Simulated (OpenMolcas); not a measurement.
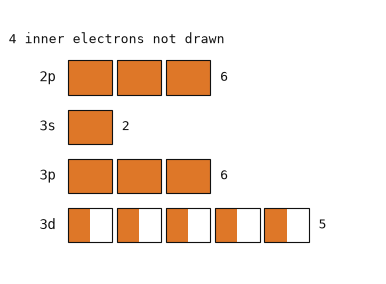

*The outer shells of the leading configuration of the lowest level: a box for each of the 2l + 1 orbitals, shaded by the share of the shell that is filled, with the electron count at the right.*

# Multiconfigurational calculation, with input and output: Co⁴⁺

Co⁴⁺, among 3 point charges of −2 e at 2.23 Å, trigonal planar (D3h), whose field is part of the energies. Computed at this level: state-averaged SS-CASPT2, IPEA shift 0.25, imaginary shift 0.1 hartree, closed shells 3s 3p correlated, active space 5 electrons in the shell 3d, basis ANO-RCC-VDZP, DKH2 scalar Hamiltonian, spin-orbit coupling by RASSI with atomic mean-field integrals (OpenMolcas).

### The input
```
&GATEWAY
Coord
1

Co 0.0 0.0 0.0
Basis=ANO-RCC-VDZP
Group=NoSym
NoMove
AngMom=0.0 0.0 0.0
AMFI
XField
3 Angstrom 0
2.230000 0.000000 0.000000 -2.000000
-1.115000 1.931237 0.000000 -2.000000
-1.115000 -1.931237 0.000000 -2.000000
&SEWARD
&RASSCF
FileOrb=start.orb
Symmetry=1
Spin=6
nActEl=5 0 0
Inactive=9
Ras2=5
CIRoot=1 1 1
SDav=1
CIMx=300
Iter=120 100
PrWF=0.3
OrbListing=Nothing
MaxOrb=0
>>> COPY $Project.JobIph JOB001
&RASSCF
FileOrb=start.orb
Symmetry=1
Spin=4
nActEl=5 0 0
Inactive=9
Ras2=5
CIRoot=24 24 1
SDav=24
CIMx=300
Iter=120 100
PrWF=0.3
OrbListing=Nothing
MaxOrb=0
>>> COPY $Project.JobIph JOB002
&RASSCF
FileOrb=start.orb
Symmetry=1
Spin=2
nActEl=5 0 0
Inactive=9
Ras2=5
CIRoot=75 75 1
SDav=75
CIMx=300
Iter=120 100
PrWF=0.3
OrbListing=Nothing
MaxOrb=0
>>> COPY $Project.JobIph JOB003
&RASSI
NrOfJobIphs=3 1 24 75
1
1 2 3 4 5 6 7 8 9 10 11 12 13 14 15 16 17 18 19 20 21 22 23 24
1 2 3 4 5 6 7 8 9 10 11 12 13 14 15 16 17 18 19 20 21 22 23 24 25 26 27
28 29 30 31 32 33 34 35 36 37 38 39 40 41 42 43 44 45 46 47 48 49 50 51
52 53 54 55 56 57 58 59 60 61 62 63 64 65 66 67 68 69 70 71 72 73 74 75
IphNames
JOB001
JOB002
JOB003
EJob
SpinOrbit
DIPRint=1.0
SOCoupling=1000.0
Subsets=2
Property=9
'ANGMOM' 1 'ANGMOM' 2 'ANGMOM' 3 'MLTPL  1' 1 'MLTPL  1' 2 'MLTPL  1' 3
'AMFI' 1 'AMFI' 2 'AMFI' 3
SOProperty=3
'ANGMOM' 1 'ANGMOM' 2 'ANGMOM' 3
>>> COPY JOB001 $Project.JobIph
&CASPT2
Multistate=1 1
Frozen=5
IPEA=0.25
Imaginary=0.1
MaxIter=60
WThr=0.0 0.3 0.05
PrWF=0.5
NoMix
>>> COPY JOB002 $Project.JobIph
&CASPT2
Multistate=24 1 2 3 4 5 6 7 8 9 10 11 12 13 14 15 16 17 18 19 20 21 22
23 24
NoMult
Frozen=5
IPEA=0.25
Imaginary=0.1
MaxIter=60
WThr=0.0 0.3 0.05
PrWF=0.5
NoMix
>>> COPY JOB003 $Project.JobIph
&CASPT2
Multistate=75 1 2 3 4 5 6 7 8 9 10 11 12 13 14 15 16 17 18 19 20 21 22
23 24 25 26 27 28 29 30 31 32 33 34 35 36 37 38 39 40 41 42 43 44 45 46
47 48 49 50 51 52 53 54 55 56 57 58 59 60 61 62 63 64 65 66 67 68 69 70
71 72 73 74 75
NoMult
Frozen=5
IPEA=0.25
Imaginary=0.1
MaxIter=60
WThr=0.0 0.3 0.05
PrWF=0.5
NoMix
```

The file start.orb holds starting orbitals from an earlier step. A driver script formed the levels outside the program, from RASSI's spin-orbit matrix and the CASPT2 energies (for multi-state variants, the effective Hamiltonian), averaged over the components of each term or state. The log and the time are those of the CASPT2 step.

Run as:
```bash
OMP_NUM_THREADS=1 MOLCAS_MEM=1689 MOLCAS_PROJECT=a pymolcas a.inp > a.log  # once for each step of the input, in one work folder
```

### The program's output (extracts)
```
--- CASPT2 ---
Orbital specifications:
      -----------------------

      Symmetry species                           1
                                                 a
      Frozen orbitals                            5
      Inactive orbitals                          4
      Active orbitals                            5
      Secondary orbitals                        20
      Deleted orbitals                           0
      Number of basis functions                 34
Type of calculation                        SS-CASPT2
      Fock operator                              state-specific
      IPEA shift                                 0.25
      Real shift                                 0.00
      Imaginary shift                            0.10
      The input orbitals will be transformed to quasi-canonical
Reference energy:       -1393.7303296262
      E2 (Non-variational):      -0.2477540710
      Shift correction:          -0.0000451591
      E2 (Variational):          -0.2477992300
      Total energy:           -1393.9781288562
      Residual norm:              0.0000008074
      Reference weight:           0.96917
      Contributions to the CASPT2 correlation energy
      Active & Virtual Only:         -0.0449635651
      One Inactive Excited:          -0.1309003865
      Two Inactive Excited:          -0.0718901193
::    CASPT2 Root  1     Total energy:  -1393.97812886
--- CASPT2 ---
Orbital specifications:
      -----------------------

      Symmetry species                           1
                                                 a
      Frozen orbitals                            5
      Inactive orbitals                          4
      Active orbitals                            5
      Secondary orbitals                        20
      Deleted orbitals                           0
      Number of basis functions                 34
Type of calculation                        SS-CASPT2
      Fock operator                              state-specific
      IPEA shift                                 0.25
      Real shift                                 0.00
      Imaginary shift                            0.10
      The input orbitals will be transformed to quasi-canonical
Reference energy:       -1393.5399699598
      E2 (Non-variational):      -0.2580031919
      Shift correction:          -0.0000508477
      E2 (Variational):          -0.2580540396
      Total energy:           -1393.7980239994
      Residual norm:              0.0000003158
      Reference weight:           0.96720
      Contributions to the CASPT2 correlation energy
      Active & Virtual Only:         -0.0475292148
      One Inactive Excited:          -0.1397445616
      Two Inactive Excited:          -0.0707294155
Reference energy:       -1393.5399655461
      E2 (Non-variational):      -0.2579812027
      Shift correction:          -0.0000508226
      E2 (Variational):          -0.2580320253
      Total energy:           -1393.7979975714
      Residual norm:              0.0000003154
      Reference weight:           0.96721
      Contributions to the CASPT2 correlation energy
      Active & Virtual Only:         -0.0475059150
      One Inactive Excited:          -0.1397457443
      Two Inactive Excited:          -0.0707295434
::    CASPT2 Root  1     Total energy:  -1393.79802400
::    CASPT2 Root  2     Total energy:  -1393.79799757
::    CASPT2 Root  3     Total energy:  -1393.79780230
::    CASPT2 Root  4     Total energy:  -1393.79784402
::    CASPT2 Root  5     Total energy:  -1393.79706482
::    CASPT2 Root  6     Total energy:  -1393.79706484
::    CASPT2 Root  7     Total energy:  -1393.79632246
::    CASPT2 Root  8     Total energy:  -1393.79498747
::    CASPT2 Root  9     Total energy:  -1393.79496020
::    CASPT2 Root 10     Total energy:  -1393.78379709
::    CASPT2 Root 11     Total energy:  -1393.78379709
::    CASPT2 Root 12     Total energy:  -1393.77808866
::    CASPT2 Root 13     Total energy:  -1393.76381860
::    CASPT2 Root 14     Total energy:  -1393.76386004
::    CASPT2 Root 15     Total energy:  -1393.75769264
::    CASPT2 Root 16     Total energy:  -1393.75461231
::    CASPT2 Root 17     Total energy:  -1393.75461236
::    CASPT2 Root 18     Total energy:  -1393.68116865
::    CASPT2 Root 19     Total energy:  -1393.67829155
::    CASPT2 Root 20     Total energy:  -1393.67829156
::    CASPT2 Root 21     Total energy:  -1393.67712834
::    CASPT2 Root 22     Total energy:  -1393.67715265
::    CASPT2 Root 23     Total energy:  -1393.67469804
::    CASPT2 Root 24     Total energy:  -1393.67462986
--- CASPT2 ---
Orbital specifications:
      -----------------------

      Symmetry species                           1
                                                 a
      Frozen orbitals                            5
      Inactive orbitals                          4
      Active orbitals                            5
      Secondary orbitals                        20
      Deleted orbitals                           0
      Number of basis functions                 34
Type of calculation                        SS-CASPT2
      Fock operator                              state-specific
      IPEA shift                                 0.25
      Real shift                                 0.00
      Imaginary shift                            0.10
      The input orbitals will be transformed to quasi-canonical
Reference energy:       -1393.4576849603
      E2 (Non-variational):      -0.2557363059
      Shift correction:          -0.0000494949
      E2 (Variational):          -0.2557858009
      Total energy:           -1393.7134707612
      Residual norm:              0.0000001757
      Reference weight:           0.96774
      Contributions to the CASPT2 correlation energy
      Active & Virtual Only:         -0.0445005112
      One Inactive Excited:          -0.1482205818
      Two Inactive Excited:          -0.0630152130
Reference energy:       -1393.4576849602
      E2 (Non-variational):      -0.2557337401
      Shift correction:          -0.0000494931
      E2 (Variational):          -0.2557832332
      Total energy:           -1393.7134681934
      Residual norm:              0.0000001757
      Reference weight:           0.96774
      Contributions to the CASPT2 correlation energy
      Active & Virtual Only:         -0.0444994748
      One Inactive Excited:          -0.1482196952
      Two Inactive Excited:          -0.0630145700
::    CASPT2 Root  1     Total energy:  -1393.71347076
::    CASPT2 Root  2     Total energy:  -1393.71346819
::    CASPT2 Root  3     Total energy:  -1393.71297441
::    CASPT2 Root  4     Total energy:  -1393.71312938
::    CASPT2 Root  5     Total energy:  -1393.71305890
::    CASPT2 Root  6     Total energy:  -1393.71279890
::    CASPT2 Root  7     Total energy:  -1393.71279752
::    CASPT2 Root  8     Total energy:  -1393.71259180
::    CASPT2 Root  9     Total energy:  -1393.71262525
::    CASPT2 Root 10     Total energy:  -1393.71228545
::    CASPT2 Root 11     Total energy:  -1393.71228546
::    CASPT2 Root 12     Total energy:  -1393.71288530
::    CASPT2 Root 13     Total energy:  -1393.71288526
::    CASPT2 Root 14     Total energy:  -1393.69747642
::    CASPT2 Root 15     Total energy:  -1393.69754511
::    CASPT2 Root 16     Total energy:  -1393.69701158
::    CASPT2 Root 17     Total energy:  -1393.69701161
::    CASPT2 Root 18     Total energy:  -1393.69818907
::    CASPT2 Root 19     Total energy:  -1393.69284045
::    CASPT2 Root 20     Total energy:  -1393.69283700
::    CASPT2 Root 21     Total energy:  -1393.68836165
::    CASPT2 Root 22     Total energy:  -1393.68682205
::    CASPT2 Root 23     Total energy:  -1393.68682205
::    CASPT2 Root 24     Total energy:  -1393.68290216
::    CASPT2 Root 25     Total energy:  -1393.68291104
::    CASPT2 Root 26     Total energy:  -1393.66952859
::    CASPT2 Root 27     Total energy:  -1393.66953022
::    CASPT2 Root 28     Total energy:  -1393.66989236
::    CASPT2 Root 29     Total energy:  -1393.66989026
::    CASPT2 Root 30     Total energy:  -1393.66806798
```

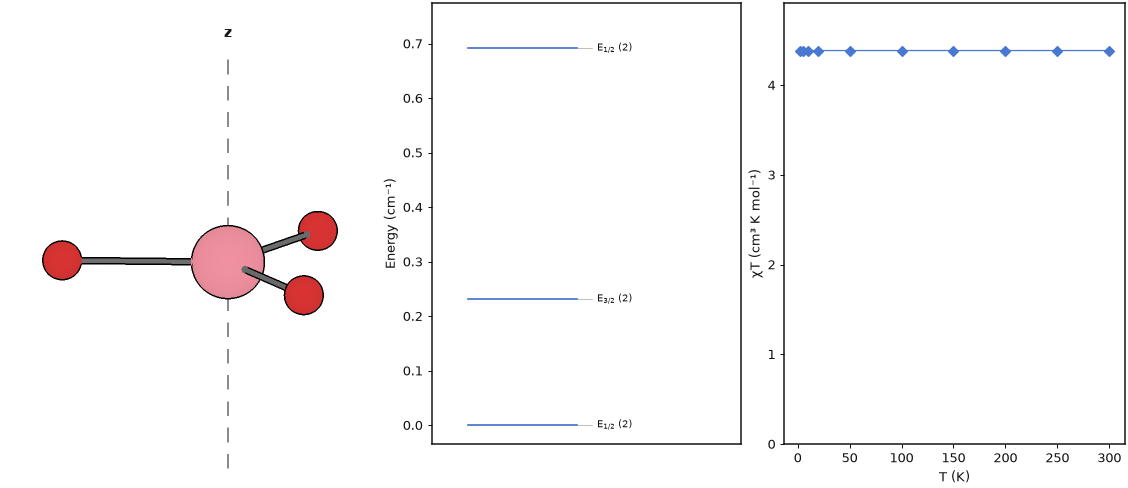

*Co⁴⁺ (3d⁵) among 3 point charges of −2 e at 2.23 Å, arranged as: trigonal planar (D3h), with its levels and susceptibility. Labels give the representation in O, Td, D4 or D3 as the site allows (double group for half-integer spin) where it could be assigned and, in brackets, the degeneracy; spin-free states, where drawn, share the zero of the spin-orbit levels. Powder susceptibility by Van Vleck's formula.*

The ground level is E₁/₂, a Kramers doublet, 100 % from states of spin multiplicity 6. Its principal g values are 2.00, 6.01 and 6.01, easy-plane. The next level lies at 0.23 cm⁻¹ (E₃/₂). χT is 4.37 cm³ K mol⁻¹ at 2 K and 4.38 at 300 K, an effective moment of 5.92 μB.

### Results in brief

| quantity | value |
| --- | --- |
| outcome | converged |
| energy of the lowest spin-free term | −1393.97813 hartree |
| energy of the lowest spin-orbit level | −1393.97839 hartree |
| CASPT2 correlation energy | −0.2478 hartree |
| largest spread among components of a term | 15.8 cm⁻¹ |
| lowest reference weight | 0.960 |
| hardware | 1 thread of Arm Neoverse V1, 24 GiB of memory available, shared host |
| wall time | 8.8 s |

### Remarks

To bear in mind: point charges lack covalency, field too small at true ligand charges; small active space favours high spin, ground spin may be wrong.
